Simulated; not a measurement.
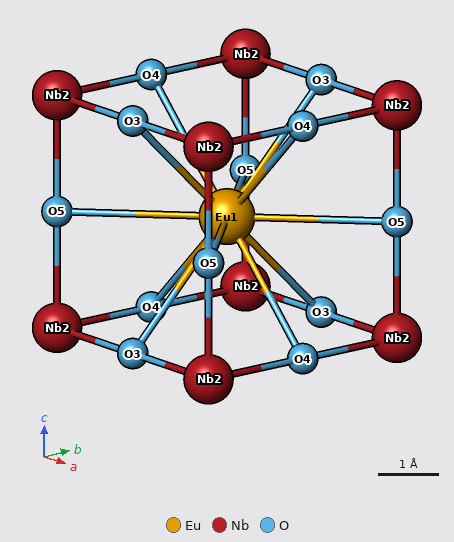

Fig. 1: The structure as given in the input (ball-and-stick view of the cell of the calculation, seen at an oblique angle; atoms are numbered from 1 in the order of the input). An atom can appear more than once, as a periodic image.

# Single-point calculation, with input and output: EuNbO₃ (part 1 of 3)

The run: single-point calculation of EuNbO₃ (Pm-3m, 5 atoms in the cell). Method and program: DFT PBE, scalar-relativistic, plane waves, PAW, spin-polarised.

The structure derives from an entry of the Crystallography Open Database. Figures and captions count atoms from 1; the log counts them from 0 in places.

### What the program printed
```
Eu: projections on atomic orbitals take those of the free atom [Kr 4d10] 4f7 5s2 5p6 5d0 6s2, of charge +0.00 (hamiltonian.pseudopotentials.projection_atoms); the dataset's partial waves leave at most 1.0e-3 of an orbital's norm unspanned inside its sphere
Engine: dft, x86_64-unknown-linux-gnu
Pseudopotentials: kind: paw
Pseudopotential: Eu, paw, valence charge 17, recommended cutoff 420 eV (normal), Eu.paw
Pseudopotential: Nb, paw, valence charge 13, recommended cutoff 420 eV (normal), Nb.paw
Pseudopotential: O, paw, valence charge 6, recommended cutoff 420 eV (normal), O.paw
Functional definition: PBE
  parameter kappa = 0.804
  parameter beta = 0.06672455060314922
  exchange = pbe_x(kappa = kappa, mu = beta*pi^2/3)
  correlation = pbe_c(beta = beta)
Crystal: 5 atoms, lattice volume = 65.984 Å³
Basis set: ecut = 420 eV, 1309 PW (Γ), exchange–correlation on 60×60×60 points (8 copies of the dense FFT grid, shifted against one another)
Bands: 34, of which v1, the nominal top of the filled ones, is band 24 counted from 1 (23 counted from 0)
Symmetry: 48 space group operations
Space group: Pm-3m (ITA 221), of the structure as read, at distance tolerance 4.0e-5 Å
Magnetic group: BNS 221.92 (UNI 1594), of the structure as read, at distance tolerance 4.0e-5 Å
k-points: 10 of 64
Non-local potential: Eu, projectors of the file, l = 0: 3, l = 1: 2, l = 2: 2, l = 3: 3
Non-local potential: Nb, projectors of the file, l = 0: 3, l = 1: 2, l = 2: 2, l = 3: 1
Non-local potential: O, projectors of the file, l = 0: 2, l = 1: 2, l = 2: 1
PAW form: soft (Blöchl's): semilocal exchange-correlation on the pseudo side does not see the compensation charge
PAW one-centre angular grid: Eu, 590 points (default); XC on 64 Gauss nodes
PAW one-centre angular grid: Nb, 590 points (default); XC on 64 Gauss nodes
PAW one-centre angular grid: O, 110 points (default); XC on 64 Gauss nodes
Initial density: superposition of atomic densities (chi_scale 0.1, normalization cell, long waves kept (reshape's long-wave potential 0.01 eV rms))
Starting moments: Σ|m| = 8 μB on 2 of 5 sites
Initial wavefunctions: pseudopotential atomic-orbital guess
Functional: x = pbe(κ = 0.804, μ = 0.2195149727645171), c = pbe(β = 0.06672455060314922)
```

Time and hardware: the PBE single point behind this (5 atoms in its input) took 4.4 s on 8 threads of AMD EPYC 7R32 (Zen 2), with a peak memory of 0.56 GiB. The command was `dft run input.yaml --threads 8 --pin off --max-ram 14336MiB --backend cpu --events-out ev --progress --plain --runs-dir out`. The host was shared, and the program was a development build.
